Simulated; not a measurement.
## Run report: Si18C17 (charge +2), single-point calculation

The run: single-point calculation of Si18C17 (defect cell, 35 atoms in the cell, total charge +2). Method and program: DFT, PBE, plane waves, PAW, no spin polarisation.

The structure derives from a Materials Project entry. Figures and captions count atoms from 1; the log counts them from 0 in places.

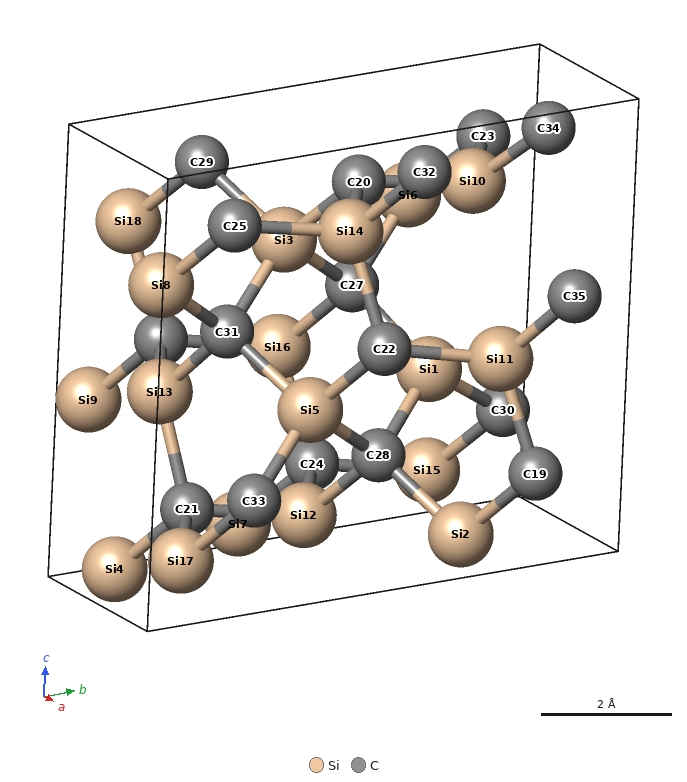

Figure 1. The structure as given in the input (ball-and-stick view of the cell of the calculation, seen slightly off an axis; atoms are numbered from 1 in the order of the input). Near neighbours in the crystal (not all of them lie inside the picture): Si has 3 C at 1.85 to 1.87 Å; Si has 4 C at 1.88 to 1.93 Å; C has 4 Si at 1.85 to 1.93 Å.

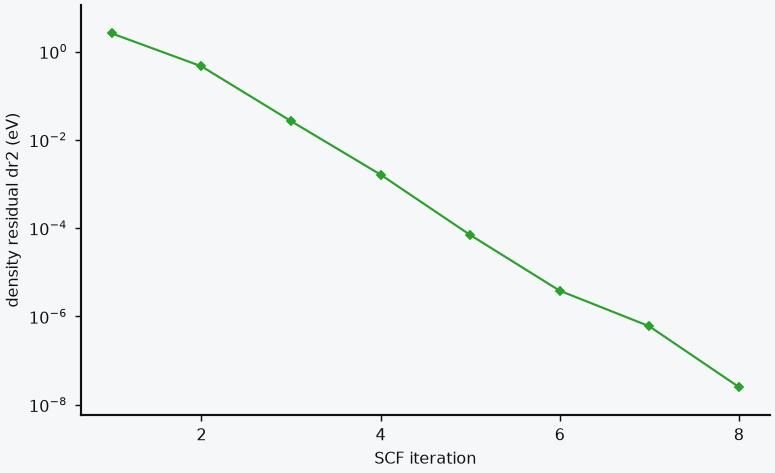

Figure 2. Convergence of the self-consistent field: density residual dr2 against the SCF iteration. The residual falls at every step.

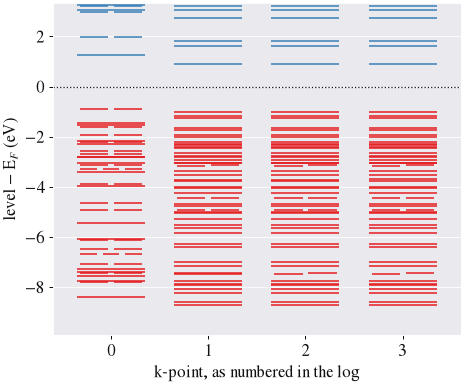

Figure 3. Kohn–Sham levels near the Fermi level (dotted) at the few k-points that the log prints; levels within 0.02 eV of each other stand side by side. Among these points the highest filled and lowest empty levels are 1.82 eV apart, which is the gap on the mesh.

The input that produced these results follows, with the program's output.

## Input
```yaml
crystal:
  lattice:
    - [0.0, 5.3553911397, 5.0742922929]
    - [-4.6379047741, -2.6776955698, 5.0742922929]
    - [4.6379047741, -2.6776955698, 5.0742922929]
  atoms:
    - { symbol: Si, position: [0.3786616909, 0.7126142957, 0.3783659403] }
    - { symbol: Si, position: [0.7234667948, 0.7217642, 0.0531009969] }
    - { symbol: Si, position: [0.3878800938, 0.3874038261, 0.7231424275] }
    - { symbol: Si, position: [0.3878245905, 0.0574007193, 0.0531136038] }
    - { symbol: Si, position: [0.7234932965, 0.387385394, 0.3874884569] }
    - { symbol: Si, position: [0.0535145303, 0.7217608223, 0.723168815] }
    - { symbol: Si, position: [0.0553374126, 0.3892330602, 0.0549711779] }
    - { symbol: Si, position: [0.7222852543, 0.0562094237, 0.7219462974] }
    - { symbol: Si, position: [0.0534645516, 0.0574385011, 0.3874884498] }
    - { symbol: Si, position: [0.4405346789, 0.774523594, 0.7909563603] }
    - { symbol: Si, position: [0.7915868552, 0.7743999386, 0.4401919932] }
    - { symbol: Si, position: [0.4429373923, 0.4449436591, 0.1106947935] }
    - { symbol: Si, position: [0.4405817376, 0.1251537714, 0.4402846826] }
    - { symbol: Si, position: [0.7792080124, 0.4437463364, 0.7788601377] }
    - { symbol: Si, position: [0.1110343695, 0.7768476444, 0.1106788828] }
    - { symbol: Si, position: [0.1110511536, 0.4448946128, 0.4426141557] }
    - { symbol: Si, position: [0.7791667083, 0.113107149, 0.1094770497] }
    - { symbol: Si, position: [0.1098029511, 0.1131185151, 0.7788747658] }
    - { symbol: C, position: [0.8450043849, 0.8490196981, 0.1797381134] }
    - { symbol: C, position: [0.515126948, 0.5140676321, 0.844675105] }
    - { symbol: C, position: [0.5150892886, 0.17891679, 0.1797522149] }
    - { symbol: C, position: [0.8450442973, 0.5139787354, 0.514779091] }
    - { symbol: C, position: [0.1800788098, 0.8490406213, 0.8447090892] }
    - { symbol: C, position: [0.18090827, 0.514821281, 0.1805789403] }
    - { symbol: C, position: [0.8468178011, 0.1807486726, 0.8465026472] }
    - { symbol: C, position: [0.1800771677, 0.1789319614, 0.5147921495] }
    - { symbol: C, position: [0.2368586587, 0.570741546, 0.5713873681] }
    - { symbol: C, position: [0.5717015638, 0.5707647155, 0.2365081002] }
    - { symbol: C, position: [0.2357677366, 0.2371820317, 0.9028938325] }
    - { symbol: C, position: [0.2368055615, 0.9056354903, 0.2364856894] }
    - { symbol: C, position: [0.5694011093, 0.2352119527, 0.5690396376] }
    - { symbol: C, position: [0.9032709668, 0.5696783569, 0.9029028382] }
    - { symbol: C, position: [0.9032412403, 0.2371714517, 0.2354019011] }
    - { symbol: C, position: [0.5693693191, 0.9033072077, 0.9009330337] }
    - { symbol: C, position: [0.9013272216, 0.9032993726, 0.5690463074] }
  host:
    lattice:
      - [3.0919365161, 0.0, 0.0]
      - [-1.545968258, 2.6776955698, 0.0]
      - [0.0, 0.0, 5.0742922929]
    atoms:
      - { symbol: Si, position: [0.3333333333, 0.6666666667, 0.4995817072] }
      - { symbol: Si, position: [0.6666666667, 0.3333333333, 0.9995817072] }
      - { symbol: C, position: [0.3333333333, 0.6666666667, 0.8754182928] }
      - { symbol: C, position: [0.6666666667, 0.3333333333, 0.3754182928] }
  symmetry: { detect: false }
total_charge: 2
basis:
  ecutwfc: 420
  xc_grid: 2
kpoints:
  mp_grid: { grid: [2, 2, 2], shift: [0.5, 0.5, 0.5] }
hamiltonian:
  xc: pbe
scf:
  occupations: { method: gaussian, width: 0.01 }
output:
  forces: true
  eigenvalues: true
```

Command:
```bash
dft run input.yaml --threads 4 --pin off --max-ram 10240MiB --backend cpu --events-out ev --progress --plain --runs-dir out
```

## What the program printed
```
Engine: dft, aarch64-unknown-linux-gnu
Pseudopotentials: kind: paw
Pseudopotential: Si, paw, valence charge 4, recommended cutoff 420 eV (normal), Si.paw
Pseudopotential: C, paw, valence charge 4, recommended cutoff 420 eV (normal), C.paw
Functional definition: PBE
  parameter kappa = 0.804
  parameter beta = 0.06672455060314922
  exchange = pbe_x(kappa = kappa, mu = beta*pi^2/3)
  correlation = pbe_c(beta = beta)
Crystal: 35 atoms, lattice volume = 378.103 Å³
Basis set: ecut = 420 eV, 7409 PW (Γ), exchange–correlation on 100×100×100 points (8 copies of the dense FFT grid, shifted against one another)
Bands: 104, of which v1, the nominal top of the filled ones, is band 69 counted from 1 (68 counted from 0)
Symmetry: 1 space group operations
k-points: 4 of 8 (time reversal used)
Non-local potential: Si, projectors of the file, l = 0: 2, l = 1: 2, l = 2: 2
Non-local potential: C, projectors of the file, l = 0: 2, l = 1: 2, l = 2: 1
PAW form: soft (Blöchl's): semilocal exchange-correlation on the pseudo side does not see the compensation charge
PAW one-centre angular grid: Si, 110 points (default); XC on 64 Gauss nodes
PAW one-centre angular grid: C, 110 points (default); XC on 64 Gauss nodes
Initial density: superposition of atomic densities (neutral atoms scaled as one to the charged cell's electrons: chi_scale 0, normalization atom), corrected by the library's trained network
Initial wavefunctions: pseudopotential atomic-orbital guess
Functional: x = pbe(κ = 0.804, μ = 0.2195149727645171), c = pbe(β = 0.06672455060314922)
SCF iter   1: F=—  HF=-15735.352677 eV  |F-HF|=—  |Δ(HF+E_count)|=         —  Δρ=1.29e-2  dr2=2.57e0  ethr=1.77e-3  ⟨swp⟩=6.0  Hψ=1917  notcnv=0  defer=51
preconditioner: auto → Resta (q_TF=auto, 2.306 Å⁻¹)  ε∞=4.8  [insulator: Δε(μ)=2.144 eV  Ē_g=11.575 eV  σ=0.010 eV  W_gap=1.00  n_scr=86 (ndim 8)  ℏωp=22.4 eV  f_vac=0.000  D(μ)=0.00/eV (n_scr^D=0)  ε∞_Penn≈4.8]
SCF iter   2: F=—  HF=-15734.754022 eV  |F-HF|=—  |Δ(HF+E_count)|=   5.99e-1  Δρ=5.13e-3  dr2=4.63e-1  ethr=1.77e-3  ⟨swp⟩=2.8  Hψ=522  notcnv=0  defer=106
SCF iter   3: F=—  HF=-15734.619274 eV  |F-HF|=—  |Δ(HF+E_count)|=   1.35e-1  Δρ=1.83e-3  dr2=2.66e-2  ethr=3.36e-4  ⟨swp⟩=3.0  Hψ=519  notcnv=0  defer=107
SCF iter   4: F=—  HF=-15734.610531 eV  |F-HF|=—  |Δ(HF+E_count)|=   8.74e-3  Δρ=5.72e-4  dr2=1.63e-3  ethr=1.93e-5  ⟨swp⟩=3.0  Hψ=600  notcnv=0  defer=11
automatic band count: iteration 4 solves 80 bands in place of 104: the levels show a gap, and the empty bands left out lie too high to hold charge; the band table lists the bands solved (type scf.n_extra_bands for more)
SCF iter   5: F=—  HF=-15734.610341 eV  |F-HF|=—  |Δ(HF+E_count)|=   1.90e-4  Δρ=1.41e-4  dr2=7.02e-5  ethr=1.18e-6  ⟨swp⟩=2.0  Hψ=569  notcnv=0  defer=11
SCF iter   6: F=—  HF=-15734.610701 eV  |F-HF|=—  |Δ(HF+E_count)|=   3.60e-4  Δρ=2.88e-5  dr2=3.83e-6  ethr=5.09e-8  ⟨swp⟩=2.0  Hψ=579  notcnv=0  defer=11
SCF iter   7: F=—  HF=-15734.610701 eV  |F-HF|=—  |Δ(HF+E_count)|=   5.75e-7  Δρ=1.19e-5  dr2=6.00e-7  ethr=2.77e-9  ⟨swp⟩=2.0  Hψ=582  notcnv=0  defer=11
SCF iter   8: F=-15734.610701 eV  HF=-15734.610701 eV  |F-HF|=2.35e-9  |Δ(HF+E_count)|=   2.24e-8  Δρ=2.06e-6  dr2=2.53e-8  ethr=7.25e-11  ⟨swp⟩=13.8  Hψ=1539  notcnv=0
SCF 1 converged in 8 iterations: F = -15734.610701 eV  dr2 = 2.53e-8
  greatest PAW one-centre occupation: 0.644 electrons in one spin orbital (limit 2), on the C atom at site 26 (counted from 0), in its partial waves of l = 0
SCF converged after 8 iterations
Free energy (F): -15734.610701 eV
Harris-Foulkes:  -15734.610701 eV  (|F-HF|=2.35e-9)
Internal energy: -15734.610701 eV  (E = F + TS)
E sigma→0 (E₀):  -15734.610701 eV
Fermi energy:    9.679332 eV
--- Per-component energies (eV) ---
  E_band       = 441.003853
  E_kinetic    = 2296.901571
  E_local      = -2000.592389  (includes V_loc(G=0)·N_el)
  E_nonlocal   = 895.522441
  E_hartree    = 637.326234
  E_xc         = -1821.134716
  E_vxc        = -1870.166827  (∫ρ·V_xc dr)
  E_paw        = -10914.389100  (= ΣΔE_a)
  E_vpaw       = -155.311656  (= ΣTr[D̂ρ^β])
  E_aug_tail   = 0.000220  (compensation charges beyond the density's cutoff)
  E_ewald      = -4828.244961
  E_smearing   = -0.000000  (= −TS)
  E_closure    = -0.000000  (closes the sum)
  E_deformation_potential = 34.958466  (in the stress; not in F)
  Σ components = -15734.610701   (vs F -15734.610701, Δ=0.00e0)
--- Forces (eV/Å), atoms counted from 1 ---
  atom   1  Si    -0.00303276     0.00224800    -0.01473013
  atom   2  Si    -0.00201171    -0.00057999     0.00115477
  atom   3  Si     0.00416688     0.00446572    -0.00064488
  atom   4  Si    -0.00114939     0.00525592     0.00203999
  atom   5  Si     0.00453733    -0.00213684    -0.00066019
  atom   6  Si    -0.00332130    -0.00588046    -0.00341691
  atom   7  Si     0.00000535    -0.00202265    -0.00270635
  atom   8  Si     0.00043243     0.00045219     0.00538840
  atom   9  Si     0.00507766    -0.00261811    -0.00062113
  atom  10  Si    -0.01016002     0.00840588     0.00991067
  atom  11  Si    -0.00456926    -0.01823785     0.00282912
  atom  12  Si     0.00053815     0.00484848    -0.00031603
  atom  13  Si     0.00506583     0.00576078     0.00557054
  atom  14  Si    -0.00057238    -0.00177371    -0.00589786
  atom  15  Si    -0.00288479    -0.00423724    -0.00060077
  atom  16  Si     0.00111108    -0.00163623     0.00245853
  atom  17  Si     0.00262332    -0.00085376    -0.00403610
  atom  18  Si    -0.00131986     0.00176054    -0.00563166
  atom  19  C     -0.00029409     0.00675121     0.00188246
  atom  20  C      0.00798821    -0.00021822    -0.00455696
  atom  21  C     -0.00255914    -0.00307187     0.00281705
  atom  22  C      0.00129430     0.00586601    -0.00062092
  atom  23  C      0.00201413    -0.00259926    -0.00108370
  atom  24  C      0.00045584     0.00030803    -0.00132592
  atom  25  C     -0.00100669     0.00025766     0.00917398
  atom  26  C     -0.00235763    -0.00029599     0.00007824
  atom  27  C      0.00007861    -0.00258472    -0.00690636
  atom  28  C     -0.00068355     0.00134670    -0.00492043
  atom  29  C      0.00015052     0.00275088    -0.00100255
  atom  30  C      0.00025771     0.00059851    -0.00321630
  atom  31  C     -0.00617734    -0.00381902     0.00553171
  atom  32  C     -0.00224349    -0.00233463    -0.00061061
  atom  33  C      0.00174978    -0.00089963    -0.00070956
  atom  34  C      0.00617621    -0.00357645     0.00729969
  atom  35  C      0.00062686     0.00830480     0.00808004
  max |Σ_I F_I| component: 6.79e-6 eV/Å
--- Band table (eV) ---
  k-point 0: bands = ["-5.8379", "-4.3799", "-4.3794", "-4.2052", "-3.6561", "-3.6407", "-3.6403", "-3.3934", "-2.9583", "-2.9579", "-2.4931", "-1.7384", "-1.6950", "-1.6949", "-1.5567", "-1.5237", "-1.5233", "1.2877", "1.8884", "1.8885", "1.9232", "2.1322", "2.2308", "2.2312", "2.2680", "2.3823", "2.5855", "2.5858", "2.9921", "2.9974", "2.9975", "3.2090", "3.2094", "3.5758", "3.5759", "3.6024", "4.2291", "4.7649", "4.7651", "5.0406", "5.0413", "5.7070", "5.8024", "5.8026", "6.2695", "6.4018", "6.4019", "6.4021", "6.5316", "6.5318", "6.6120", "6.8571", "6.8859", "6.9842", "6.9844", "7.1177", "7.1182", "7.3767", "7.4486", "7.4490", "7.5226", "7.7421", "7.7426", "8.0689", "8.0694", "8.1273", "8.2355", "8.7674", "8.7677", "10.9359", "11.6687", "11.6703", "12.6392", "12.6402", "12.7400", "12.8944", "12.8955", "12.9485", "13.0529", "13.0530"]
  k-point 1: bands = ["-5.6400", "-4.8936", "-4.5515", "-4.3757", "-4.0807", "-3.2020", "-3.0850", "-2.7312", "-2.5850", "-2.5273", "-2.4784", "-2.4389", "-2.1490", "-2.0137", "-1.7101", "-1.3779", "-1.2321", "0.9579", "1.0999", "1.4609", "1.6141", "1.7589", "1.8180", "1.9127", "2.2095", "2.2296", "2.5045", "2.6774", "3.2621", "3.4080", "3.8381", "4.0249", "4.1723", "4.4109", "4.6322", "4.6878", "4.7550", "4.7584", "4.8967", "4.9928", "5.2141", "5.2192", "5.4388", "5.6229", "5.6775", "5.8966", "5.9709", "6.1324", "6.3157", "6.5258", "6.5335", "6.6213", "6.6485", "6.7409", "6.8639", "6.8994", "7.0194", "7.2152", "7.2739", "7.3565", "7.3781", "7.4703", "7.6733", "7.7633", "7.9372", "8.0401", "8.4253", "8.5170", "8.6484", "10.5913", "11.2986", "11.4991", "12.4304", "12.7337", "12.8852", "13.1058", "13.5616", "13.6155", "14.0793", "14.2336"]
  k-point 2: bands = ["-5.6400", "-4.8935", "-4.5518", "-4.3755", "-4.0807", "-3.2022", "-3.0847", "-2.7312", "-2.5854", "-2.5273", "-2.4782", "-2.4385", "-2.1489", "-2.0139", "-1.7101", "-1.3779", "-1.2322", "0.9578", "1.0999", "1.4611", "1.6142", "1.7593", "1.8180", "1.9126", "2.2094", "2.2294", "2.5044", "2.6776", "3.2619", "3.4078", "3.8381", "4.0248", "4.1727", "4.4108", "4.6321", "4.6877", "4.7551", "4.7587", "4.8967", "4.9929", "5.2143", "5.2191", "5.4389", "5.6231", "5.6773", "5.8964", "5.9707", "6.1322", "6.3158", "6.5256", "6.5333", "6.6215", "6.6483", "6.7406", "6.8639", "6.8996", "7.0195", "7.2151", "7.2739", "7.3565", "7.3780", "7.4703", "7.6734", "7.7634", "7.9372", "8.0403", "8.4253", "8.5170", "8.6485", "10.5910", "11.2984", "11.4995", "12.4305", "12.7337", "12.8852", "13.1060", "13.5614", "13.6157", "14.0796", "14.2336"]
  k-point 3: bands = ["-5.6401", "-4.8934", "-4.5515", "-4.3755", "-4.0811", "-3.2020", "-3.0850", "-2.7313", "-2.5849", "-2.5274", "-2.4784", "-2.4388", "-2.1489", "-2.0136", "-1.7100", "-1.3778", "-1.2321", "0.9584", "1.0997", "1.4613", "1.6139", "1.7588", "1.8183", "1.9124", "2.2094", "2.2293", "2.5039", "2.6777", "3.2621", "3.4079", "3.8381", "4.0245", "4.1723", "4.4110", "4.6322", "4.6878", "4.7550", "4.7590", "4.8971", "4.9930", "5.2139", "5.2185", "5.4394", "5.6228", "5.6777", "5.8966", "5.9714", "6.1324", "6.3155", "6.5261", "6.5339", "6.6207", "6.6481", "6.7410", "6.8640", "6.8996", "7.0196", "7.2152", "7.2742", "7.3566", "7.3777", "7.4704", "7.6724", "7.7632", "7.9372", "8.0401", "8.4250", "8.5173", "8.6481", "10.5909", "11.2981", "11.5008", "12.4301", "12.7332", "12.8857", "13.1055", "13.5611", "13.6162", "14.0796", "14.2343"]
```

## Results in brief

```json
{"quantity": "outcome", "value": "converged"}
{"quantity": "electrons treated", "value": "138"}
{"quantity": "free energy", "value": "−15734.6107 eV"}
{"quantity": "Fermi energy", "value": "9.679 eV"}
{"quantity": "gap on the k-point mesh", "value": "1.82 eV"}
{"quantity": "largest force (length of the vector)", "value": "0.019 eV/Å"}
{"quantity": "hardware", "value": "4 threads of Arm Neoverse V1, 24 GiB of memory available, shared host"}
{"quantity": "wall time", "value": "5.3 s (CPU time 20 s)"}
{"quantity": "peak memory", "value": "0.94 GiB"}
```

Settings chosen away from the usual ones: crystal.symmetry set to {"detect": false}.
